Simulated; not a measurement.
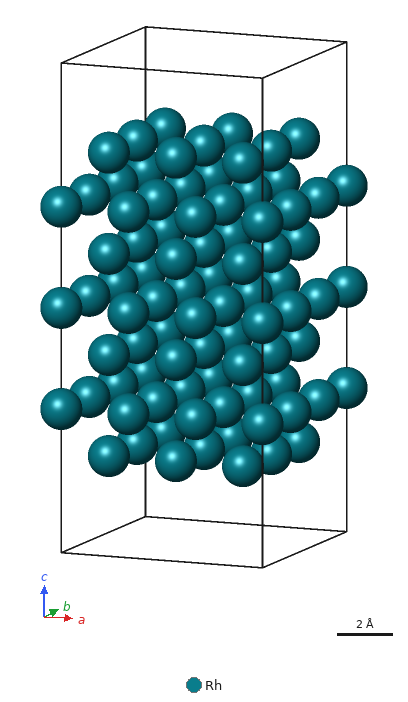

*The input geometry (spheres-only view of the 3 × 3 repeat of the cell, with the vacuum cut short, seen slightly off an axis). An atom can appear more than once, as a periodic image.*

# Rh: geometry relaxation (part 1 of 2)

Rh (slab, 7 atoms in the cell), computed with DFT r2SCAN, scalar-relativistic, plane waves, PAW, no spin polarisation.

The structure derives from an entry of the Crystallography Open Database.

### Input file
```yaml
crystal:
  lattice:
    - [2.6869385152, 0.0, 0.0]
    - [0.0, 2.6869385152, 0.0]
    - [0.0, 0.0, 26.3997146685]
  atoms:
    - { symbol: Rh, position: [0.5, 0.5, 0.2840939796] }
    - { symbol: Rh, position: [0.0, 0.0, 0.3560626531] }
    - { symbol: Rh, position: [0.5, 0.5, 0.4280313265] }
    - { symbol: Rh, position: [0.0, 0.0, 0.5] }
    - { symbol: Rh, position: [0.5, 0.5, 0.5719686735] }
    - { symbol: Rh, position: [0.0, 0.0, 0.6439373469] }
    - { symbol: Rh, position: [0.5, 0.5, 0.7159060204] }
basis:
  ecutwfc: 500
kpoints:
  mp_grid: { grid: [13, 13, 1] }
hamiltonian:
  xc: r2scan
scf:
  occupations: { method: gaussian, width: 0.1 }
output:
  forces: true
  eigenvalues: true
  write_density: true
  write_potential: true
  elf: true
  volumetric_format: npy
relax:
  adjacent_minimum: "off"
  f_tol: 0.02
  max_steps: 60
efield:
  axis: 3
  dipole_correction: true
```

Hardware: 2 threads of Intel Xeon @ 2.50GHz (Skylake/Cascade Lake), 189 GiB of memory available, shared host.

Launched with:
```bash
dft run input.yaml --threads 2 --pin off --max-ram 5120MiB --backend cpu --events-out ev --progress --plain --runs-dir out
```

### Log
```
Engine: dft, x86_64-unknown-linux-gnu
Pseudopotentials: kind: paw
Pseudopotential: Rh, paw, valence charge 17, recommended cutoff 500 eV (meta_gga), Rh.paw
Functional definition: r2SCAN
  parameter k0 = 0.174
  parameter k1 = 0.065
  parameter a1 = 4.9479
  exchange = r2scan_x(k0 = k0, k1 = k1, a1 = a1)
  correlation = r2scan_c
Crystal: 7 atoms, lattice volume = 190.596 Å³
Basis set: ecut = 500 eV, 4741 PW (Γ), exchange–correlation on 80×80×800 points (64 copies of the dense FFT grid, shifted against one another)
Bands: 72, of which v1, the nominal top of the filled ones, is band 60 counted from 1 (59 counted from 0)
Symmetry: 8 space group operations
k-points: 28 of 169
Non-local potential: Rh, projectors of the file, l = 0: 3, l = 1: 2, l = 2: 2, l = 3: 1
PAW form: soft (Blöchl's): semilocal exchange-correlation on the pseudo side does not see the compensation charge
PAW frozen core: Rh, regenerated for the run's functional (the file was generated under x = pbe(κ = 0.804, μ = 0.2195149727645171), c = pbe(β = 0.06672455060314922))
PAW one-centre angular grid: Rh, 590 points (default); XC on 160 Gauss nodes
Initial density: superposition of atomic densities (neutral atoms: chi_scale 0, normalization atom), corrected by the library's trained network
Initial wavefunctions: pseudopotential atomic-orbital guess
Functional: x = r2scan, c = r2scan; τ floored in thin density (d = 2e-4 eV/Å³)
SCF iter   1: F=—  HF=-44904.433316 eV  |F-HF|=—  |Δ(HF+E_count)|=         —  Δρ=1.10e-2  dr2=5.95e-1  dr2_τ=6.42e-2  ethr=1.77e-3  p=-0.000 e·Å  D=-1.12e-13 V/Å  ΔV_dip=0.00 eV  dr2_dipole=1.87e-6  V_vac-E_F(+/−)=4.95/4.95 eV  ⟨swp⟩=7.8  Hψ=8696  notcnv=0  defer=17
efield: sawtooth ramp at fractional position 0.9500 (placed from the atoms, in the widest stretch of the axis that holds none; the zero of the levels goes with the place), width 0.1000; the density the first Hamiltonian is built on has a dipole p = -0.000 e·Å; the dipole correction subtracts the counter field D = -1.12e-13 V/Å, which shifts the + side's vacuum level by +0.00 eV against the − side's; the planar-averaged density in the ramp window peaks in size at 1.0e-4 e/Å³
preconditioner: auto → LDOS  [metal: Δε(μ)=0.010 eV  Ē_g=6.020 eV  σ=0.100 eV  W_gap=0.06  n_scr=48 (ndim 8)  ℏωp=21.3 eV  f_vac=0.450  D(μ)=8.75/eV (n_scr^D=84)  β→1.0]
SCF iter   2: F=—  HF=-44904.505527 eV  |F-HF|=—  |Δ(HF+E_count)|=   7.22e-2  Δρ=3.63e-3  dr2=6.05e-2  dr2_τ=5.99e-3  ethr=5.00e-4  p=0.000 e·Å  D=6.51e-6 V/Å  ΔV_dip=-0.00 eV  dr2_dipole=2.80e-6  V_vac-E_F(+/−)=5.07/5.07 eV  ⟨swp⟩=1.9  Hψ=2442  notcnv=0  defer=123
SCF iter   3: F=—  HF=-44904.506869 eV  |F-HF|=—  |Δ(HF+E_count)|=   1.34e-3  Δρ=1.34e-3  dr2=1.59e-3  dr2_τ=1.52e-4  ethr=5.09e-5  p=0.000 e·Å  D=9.95e-6 V/Å  ΔV_dip=-0.00 eV  dr2_dipole=2.38e-8  V_vac-E_F(+/−)=5.04/5.04 eV  ⟨swp⟩=2.0  Hψ=2461  notcnv=0  defer=123
SCF iter   4: F=—  HF=-44904.506384 eV  |F-HF|=—  |Δ(HF+E_count)|=   4.86e-4  Δρ=4.34e-4  dr2=2.65e-4  dr2_τ=2.06e-5  ethr=1.33e-6  p=0.000 e·Å  D=4.00e-6 V/Å  ΔV_dip=-0.00 eV  dr2_dipole=1.39e-8  V_vac-E_F(+/−)=5.05/5.05 eV  ⟨swp⟩=3.0  Hψ=4033  notcnv=0  defer=123
SCF iter   5: F=—  HF=-44904.506445 eV  |F-HF|=—  |Δ(HF+E_count)|=   6.14e-5  Δρ=1.37e-4  dr2=4.80e-5  dr2_τ=1.91e-6  ethr=2.23e-7  p=0.000 e·Å  D=1.80e-6 V/Å  ΔV_dip=-0.00 eV  dr2_dipole=3.56e-9  V_vac-E_F(+/−)=5.05/5.05 eV  ⟨swp⟩=2.3  Hψ=3059  notcnv=0  defer=123
SCF iter   6: F=-44904.506445 eV  HF=-44904.506448 eV  |F-HF|=3.04e-6  |Δ(HF+E_count)|=   2.79e-6  Δρ=3.93e-5  dr2=5.83e-6  dr2_τ=3.99e-7  ethr=8.40e-9  p=0.000 e·Å  D=1.03e-6 V/Å  ΔV_dip=-0.00 eV  dr2_dipole=3.20e-11  V_vac-E_F(+/−)=5.05/5.05 eV  ⟨swp⟩=21.6  Hψ=22911  notcnv=0
SCF 1 converged in 6 iterations: F = -44904.506445 eV  dr2 = 5.83e-6
  greatest PAW one-centre occupation: 1.000 electrons in one spin orbital (limit 2), on the Rh atom at site 0 (counted from 0), in its partial waves of l = 1
relax step   1: F+E_penalty+E_count = -44904.50644469 eV  Δ(F+E_penalty+E_count) = +0.000e0 eV  max|allowed force component| = 5.920e-1 eV/Å  Δτ_max = 0.0000 Å  (6 SCF iters, dr2 threshold 1.00e-5 eV, accepted)
Initial density: handed on by an earlier stage of this run
Initial wavefunctions: those handed on with the density
SCF iter   1: F=—  HF=-44903.626538 eV  |F-HF|=—  |Δ(HF+E_count)|=         —  Δρ=2.02e-2  dr2=6.67e0  dr2_τ=4.08e0  ethr=3.10e-3  p=0.000 e·Å  D=1.03e-6 V/Å  ΔV_dip=-0.00 eV  dr2_dipole=2.62e-10  V_vac-E_F(+/−)=4.96/4.96 eV  ⟨swp⟩=4.2  Hψ=4409  notcnv=0  defer=111
efield: sawtooth ramp at fractional position 0.9500 (handed on by an earlier solve), width 0.1000; the density the first Hamiltonian is built on has a dipole p = 0.000 e·Å; the dipole correction subtracts the counter field D = 1.03e-6 V/Å, which shifts the + side's vacuum level by -0.00 eV against the − side's; the planar-averaged density in the ramp window peaks in size at 1.9e-5 e/Å³
preconditioner: auto → LDOS  [metal: Δε(μ)=0.015 eV  Ē_g=6.162 eV  σ=0.100 eV  W_gap=0.08  n_scr=48 (ndim 8)  ℏωp=21.3 eV  f_vac=0.459  D(μ)=10.07/eV (n_scr^D=92)  β→1.0]
SCF iter   2: F=—  HF=-44904.585320 eV  |F-HF|=—  |Δ(HF+E_count)|=   9.59e-1  Δρ=1.20e-2  dr2=9.19e-1  dr2_τ=4.74e-2  ethr=3.10e-3  p=0.000 e·Å  D=2.19e-6 V/Å  ΔV_dip=-0.00 eV  dr2_dipole=5.51e-12  V_vac-E_F(+/−)=4.77/4.77 eV  ⟨swp⟩=2.1  Hψ=2506  notcnv=0  defer=120
SCF iter   3: F=—  HF=-44904.543252 eV  |F-HF|=—  |Δ(HF+E_count)|=   4.21e-2  Δρ=4.44e-3  dr2=2.75e-1  dr2_τ=5.21e-3  ethr=7.72e-4  p=0.000 e·Å  D=2.81e-6 V/Å  ΔV_dip=-0.00 eV  dr2_dipole=1.80e-9  V_vac-E_F(+/−)=4.97/4.97 eV  ⟨swp⟩=2.0  Hψ=2591  notcnv=0  defer=120
SCF iter   4: F=—  HF=-44904.540948 eV  |F-HF|=—  |Δ(HF+E_count)|=   2.30e-3  Δρ=1.95e-3  dr2=7.07e-2  dr2_τ=3.67e-4  ethr=2.31e-4  p=0.000 e·Å  D=2.49e-7 V/Å  ΔV_dip=-0.00 eV  dr2_dipole=1.74e-11  V_vac-E_F(+/−)=4.99/4.99 eV  ⟨swp⟩=1.9  Hψ=2201  notcnv=0  defer=120
SCF iter   5: F=—  HF=-44904.538531 eV  |F-HF|=—  |Δ(HF+E_count)|=   2.42e-3  Δρ=9.36e-4  dr2=1.61e-2  dr2_τ=9.23e-5  ethr=5.94e-5  p=0.000 e·Å  D=1.42e-9 V/Å  ΔV_dip=-0.00 eV  dr2_dipole=1.75e-12  V_vac-E_F(+/−)=5.02/5.02 eV  ⟨swp⟩=2.0  Hψ=2513  notcnv=0  defer=120
SCF iter   6: F=—  HF=-44904.537775 eV  |F-HF|=—  |Δ(HF+E_count)|=   7.56e-4  Δρ=5.01e-4  dr2=4.99e-3  dr2_τ=2.26e-5  ethr=1.35e-5  p=0.000 e·Å  D=2.27e-8 V/Å  ΔV_dip=-0.00 eV  dr2_dipole=1.23e-11  V_vac-E_F(+/−)=5.08/5.08 eV  ⟨swp⟩=1.6  Hψ=2207  notcnv=0  defer=120
SCF iter   7: F=—  HF=-44904.537718 eV  |F-HF|=—  |Δ(HF+E_count)|=   5.77e-5  Δρ=2.23e-4  dr2=7.71e-4  dr2_τ=1.72e-6  ethr=4.19e-6  p=-0.000 e·Å  D=-2.65e-8 V/Å  ΔV_dip=0.00 eV  dr2_dipole=3.54e-12  V_vac-E_F(+/−)=5.07/5.07 eV  ⟨swp⟩=1.5  Hψ=2190  notcnv=0  defer=120
SCF iter   8: F=—  HF=-44904.537698 eV  |F-HF|=—  |Δ(HF+E_count)|=   2.00e-5  Δρ=6.05e-5  dr2=5.72e-5  dr2_τ=1.15e-7  ethr=6.48e-7  p=-0.000 e·Å  D=-1.70e-8 V/Å  ΔV_dip=0.00 eV  dr2_dipole=3.71e-13  V_vac-E_F(+/−)=5.07/5.07 eV  ⟨swp⟩=1.6  Hψ=2148  notcnv=0  defer=120
SCF iter   9: F=-44904.537697 eV  HF=-44904.537697 eV  |F-HF|=8.98e-7  |Δ(HF+E_count)|=   2.67e-7  Δρ=1.49e-5  dr2=1.05e-6  dr2_τ=3.09e-8  ethr=1.84e-8  p=0.000 e·Å  D=1.21e-8 V/Å  ΔV_dip=-0.00 eV  dr2_dipole=1.21e-12  V_vac-E_F(+/−)=5.07/5.07 eV  ⟨swp⟩=21.8  Hψ=20221  notcnv=0
SCF 2 converged in 9 iterations: F = -44904.537697 eV  dr2 = 1.05e-6
  Residual-converged pass: ⟨swp⟩=1.0  Hψ=2128  notcnv=0  max |occ|·‖R‖ = 7.0e-9 eV (tolerance 1.0e-8 eV)  dr2=1.05e-6  dr2_τ=3.09e-8  dr2_onsite=4.03e-8  max |Δocc| = 1.9e-10
  greatest PAW one-centre occupation: 1.000 electrons in one spin orbital (limit 2), on the Rh atom at site 6 (counted from 0), in its partial waves of l = 1
relax step   2: F+E_penalty+E_count = -44904.53769650 eV  Δ(F+E_penalty+E_count) = -3.125e-2 eV  max|allowed force component| = 3.641e-1 eV/Å  Δτ_max = 0.1108 Å  (9 SCF iters, dr2 threshold 2.19e-5 eV, accepted)
iter 1 solved again at ethr=2.17e-4 eV; its pass at ethr=3.10e-3 eV (dr2=2.58e-1 eV) is discarded
SCF iter   1: F=—  HF=-44904.251997 eV  |F-HF|=—  |Δ(HF+E_count)|=         —  Δρ=5.90e-3  dr2=2.68e-1  dr2_τ=6.49e-1  ethr=2.17e-4  p=0.000 e·Å  D=1.20e-8 V/Å  ΔV_dip=-0.00 eV  dr2_dipole=2.63e-11  V_vac-E_F(+/−)=5.08/5.08 eV  ⟨swp⟩=1.2  Hψ=5443  notcnv=0  defer=126
efield: sawtooth ramp at fractional position 0.9500 (handed on by an earlier solve), width 0.1000; the density the first Hamiltonian is built on has a dipole p = 0.000 e·Å; the dipole correction subtracts the counter field D = 1.20e-8 V/Å, which shifts the + side's vacuum level by -0.00 eV against the − side's; the planar-averaged density in the ramp window peaks in size at 2.3e-5 e/Å³
preconditioner: auto → LDOS  [metal: Δε(μ)=0.012 eV  Ē_g=6.110 eV  σ=0.100 eV  W_gap=0.07  n_scr=48 (ndim 8)  ℏωp=21.3 eV  f_vac=0.455  D(μ)=9.42/eV (n_scr^D=84)  β→1.0]
SCF iter   2: F=—  HF=-44904.562675 eV  |F-HF|=—  |Δ(HF+E_count)|=   3.11e-1  Δρ=5.11e-3  dr2=4.64e-2  dr2_τ=2.17e-3  ethr=2.17e-4  p=0.000 e·Å  D=2.89e-7 V/Å  ΔV_dip=-0.00 eV  dr2_dipole=5.25e-13  V_vac-E_F(+/−)=5.18/5.18 eV  ⟨swp⟩=2.0  Hψ=3638  notcnv=0  defer=126
SCF iter   3: F=—  HF=-44904.555174 eV  |F-HF|=—  |Δ(HF+E_count)|=   7.50e-3  Δρ=1.90e-3  dr2=4.23e-3  dr2_τ=5.90e-4  ethr=3.90e-5  p=0.000 e·Å  D=1.53e-7 V/Å  ΔV_dip=-0.00 eV  dr2_dipole=1.51e-13  V_vac-E_F(+/−)=5.12/5.12 eV  ⟨swp⟩=2.2  Hψ=2744  notcnv=0  defer=126
SCF iter   4: F=—  HF=-44904.554898 eV  |F-HF|=—  |Δ(HF+E_count)|=   2.76e-4  Δρ=7.70e-4  dr2=2.29e-3  dr2_τ=7.56e-5  ethr=3.56e-6  p=-0.000 e·Å  D=-6.67e-8 V/Å  ΔV_dip=0.00 eV  dr2_dipole=3.41e-11  V_vac-E_F(+/−)=5.10/5.10 eV  ⟨swp⟩=2.6  Hψ=3498  notcnv=0  defer=126
SCF iter   5: F=—  HF=-44904.554442 eV  |F-HF|=—  |Δ(HF+E_count)|=   4.56e-4  Δρ=1.99e-4  dr2=1.66e-4  dr2_τ=3.96e-6  ethr=1.92e-6  p=0.000 e·Å  D=2.24e-8 V/Å  ΔV_dip=-0.00 eV  dr2_dipole=4.40e-12  V_vac-E_F(+/−)=5.08/5.08 eV  ⟨swp⟩=2.1  Hψ=2858  notcnv=0  defer=126
SCF iter   6: F=—  HF=-44904.554459 eV  |F-HF|=—  |Δ(HF+E_count)|=   1.62e-5  Δρ=4.82e-5  dr2=2.49e-5  dr2_τ=4.46e-7  ethr=1.40e-7  p=0.000 e·Å  D=1.74e-8 V/Å  ΔV_dip=-0.00 eV  dr2_dipole=1.63e-12  V_vac-E_F(+/−)=5.07/5.07 eV  ⟨swp⟩=2.2  Hψ=3057  notcnv=0  defer=126
SCF iter   7: F=-44904.554460 eV  HF=-44904.554461 eV  |F-HF|=5.28e-7  |Δ(HF+E_count)|=   2.00e-6  Δρ=3.50e-5  dr2=1.70e-6  dr2_τ=1.51e-7  ethr=6.96e-9  p=0.000 e·Å  D=2.40e-8 V/Å  ΔV_dip=-0.00 eV  dr2_dipole=1.24e-14  V_vac-E_F(+/−)=5.07/5.07 eV  ⟨swp⟩=21.4  Hψ=20033  notcnv=0
SCF 3 converged in 7 iterations: F = -44904.554460 eV  dr2 = 1.70e-6
relax step   3: F+E_penalty+E_count = -44904.55446013 eV  Δ(F+E_penalty+E_count) = -1.676e-2 eV  max|allowed force component| = 1.215e-2 eV/Å  Δτ_max = 0.0434 Å  (7 SCF iters, dr2 threshold 8.28e-6 eV, accepted)
iter 1 solved again at ethr=1.43e-9 eV; its pass at ethr=3.10e-3 eV (dr2=1.70e-6 eV) is discarded
SCF iter   1: F=—  HF=-44904.554461 eV  |F-HF|=—  |Δ(HF+E_count)|=         —  Δρ=3.50e-5  dr2=1.70e-6  dr2_τ=1.51e-7  ethr=1.43e-9  p=0.000 e·Å  D=2.40e-8 V/Å  ΔV_dip=-0.00 eV  dr2_dipole=2.55e-12  V_vac-E_F(+/−)=5.07/5.07 eV  ⟨swp⟩=1.0  Hψ=4872  notcnv=0
efield: sawtooth ramp at fractional position 0.9500 (handed on by an earlier solve), width 0.1000; the density the first Hamiltonian is built on has a dipole p = 0.000 e·Å; the dipole correction subtracts the counter field D = 2.40e-8 V/Å, which shifts the + side's vacuum level by -0.00 eV against the − side's; the planar-averaged density in the ramp window peaks in size at 2.2e-5 e/Å³
preconditioner: auto → LDOS  [metal: Δε(μ)=0.020 eV  Ē_g=6.101 eV  σ=0.100 eV  W_gap=0.11  n_scr=48 (ndim 8)  ℏωp=21.3 eV  f_vac=0.456  D(μ)=9.17/eV (n_scr^D=84)  β→1.0]
SCF iter   2: F=—  HF=-44904.554461 eV  |F-HF|=—  |Δ(HF+E_count)|=   6.27e-7  Δρ=2.21e-5  dr2=3.27e-6  dr2_τ=7.75e-8  ethr=1.43e-9  p=0.000 e·Å  D=5.58e-9 V/Å  ΔV_dip=-0.00 eV  dr2_dipole=3.26e-13  V_vac-E_F(+/−)=5.07/5.07 eV  ⟨swp⟩=2.3  Hψ=3410  notcnv=0
SCF iter   3: F=—  HF=-44904.554461 eV  |F-HF|=—  |Δ(HF+E_count)|=   4.78e-7  Δρ=5.55e-6  dr2=1.06e-7  dr2_τ=3.99e-9  ethr=1.43e-9  p=0.000 e·Å  D=9.88e-9 V/Å  ΔV_dip=-0.00 eV  dr2_dipole=1.12e-12  V_vac-E_F(+/−)=5.07/5.07 eV  ⟨swp⟩=2.0  Hψ=2781  notcnv=0
SCF iter   4: F=-44904.554461 eV  HF=-44904.554461 eV  |F-HF|=1.20e-8  |Δ(HF+E_count)|=   1.65e-8  Δρ=2.73e-6  dr2=2.43e-8  dr2_τ=1.86e-9  ethr=8.40e-11  p=0.000 e·Å  D=8.97e-9 V/Å  ΔV_dip=-0.00 eV  dr2_dipole=6.17e-13  V_vac-E_F(+/−)=5.06/5.06 eV  ⟨swp⟩=14.1  Hψ=15931  notcnv=0
SCF 4 converged in 4 iterations: F = -44904.554461 eV  dr2 = 2.43e-8
relax step   4: F+E_penalty+E_count = -44904.55446082 eV  Δ(F+E_penalty+E_count) = -6.823e-7 eV  max|allowed force component| = 1.201e-2 eV/Å  Δτ_max = 0.0000 Å  (4 SCF iters, accepted)
iter 1 solved again at ethr=2.09e-11 eV; its pass at ethr=3.10e-3 eV (dr2=2.49e-8 eV) is discarded
SCF iter   1: F=—  HF=-44904.554461 eV  |F-HF|=—  |Δ(HF+E_count)|=         —  Δρ=2.73e-6  dr2=2.43e-8  dr2_τ=1.86e-9  ethr=2.09e-11  p=0.000 e·Å  D=8.97e-9 V/Å  ΔV_dip=-0.00 eV  dr2_dipole=6.27e-13  V_vac-E_F(+/−)=5.06/5.06 eV  ⟨swp⟩=1.0  Hψ=5528  notcnv=0
efield: sawtooth ramp at fractional position 0.9500 (kept from the solve that this one continues, or follows in the run), width 0.1000; the density the first Hamiltonian is built on has a dipole p = 0.000 e·Å; the dipole correction subtracts the counter field D = 8.97e-9 V/Å, which shifts the + side's vacuum level by -0.00 eV against the − side's; the planar-averaged density in the ramp window peaks in size at 2.2e-5 e/Å³
SCF iter   2: F=-44904.554461 eV  HF=-44904.554461 eV  |F-HF|=2.84e-8  |Δ(HF+E_count)|=   7.82e-9  Δρ=3.31e-6  dr2=3.69e-8  dr2_τ=1.64e-9  ethr=2.04e-11  p=0.000 e·Å  D=3.61e-9 V/Å  ΔV_dip=-0.00 eV  dr2_dipole=1.17e-14  V_vac-E_F(+/−)=5.06/5.06 eV  ⟨swp⟩=12.6  Hψ=15675  notcnv=0
SCF 5 converged in 2 iterations: F = -44904.554461 eV  dr2 = 3.69e-8
```

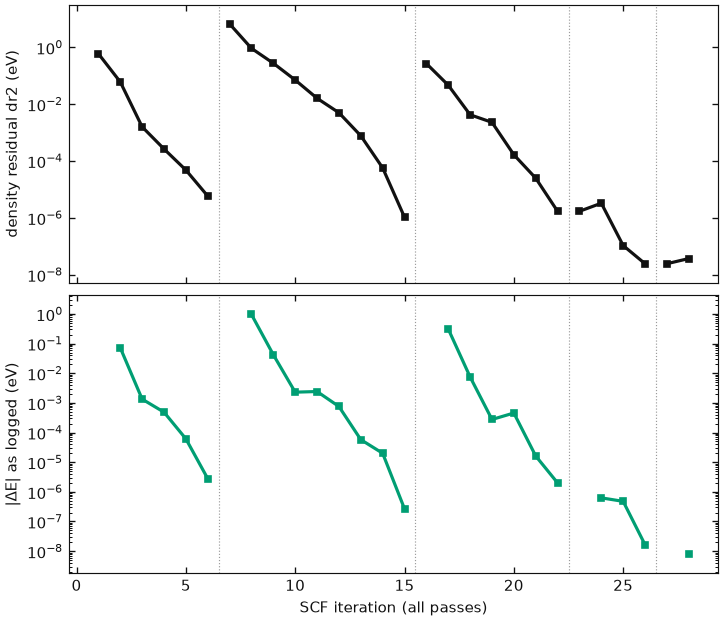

*Convergence of the self-consistent field: density residual dr2 and size of the energy change against the SCF iteration. Dotted lines part the SCF passes that the log prints in full.*

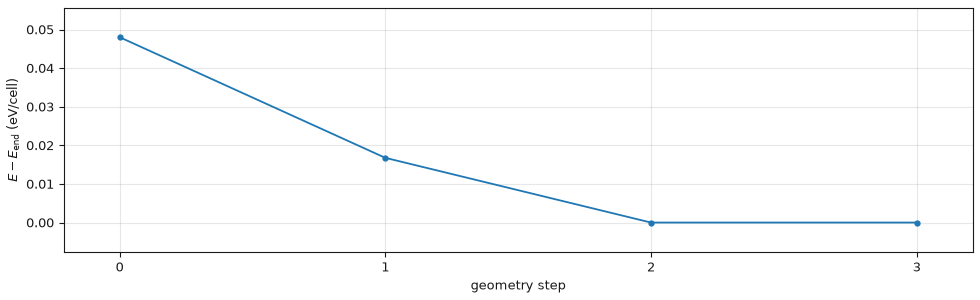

*Progress of the relaxation, step by step (the first geometry is step 0 here and step 1 in the log).*

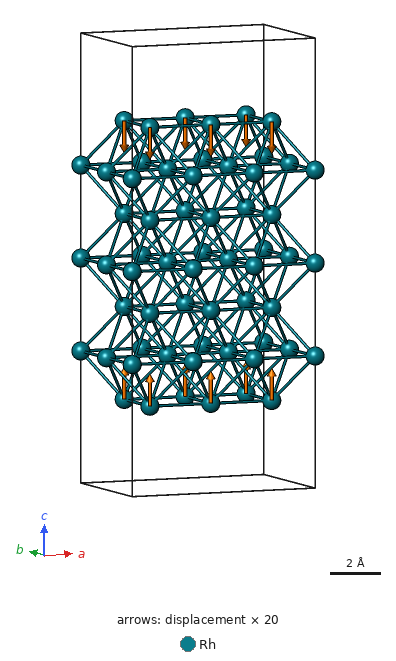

*The starting structure with the displacements as orange arrows, magnified 20 times (ball-and-stick view of the 3 × 2 repeat of the cell, with the vacuum cut short, seen slightly off an axis).*

After 3 geometry steps the energy has fallen by 48.0 meV per cell of the calculation. Largest force component: 0.59 eV/Å at the start, 0.012 eV/Å at the end. The largest moves, 0.067 Å, are those of Rh1 and Rh7. The cell stays as it was. Among the contacts that change: Rh1–Rh2 2.687 → 2.633 Å. (Atoms are counted from 1 in the order of the input.)
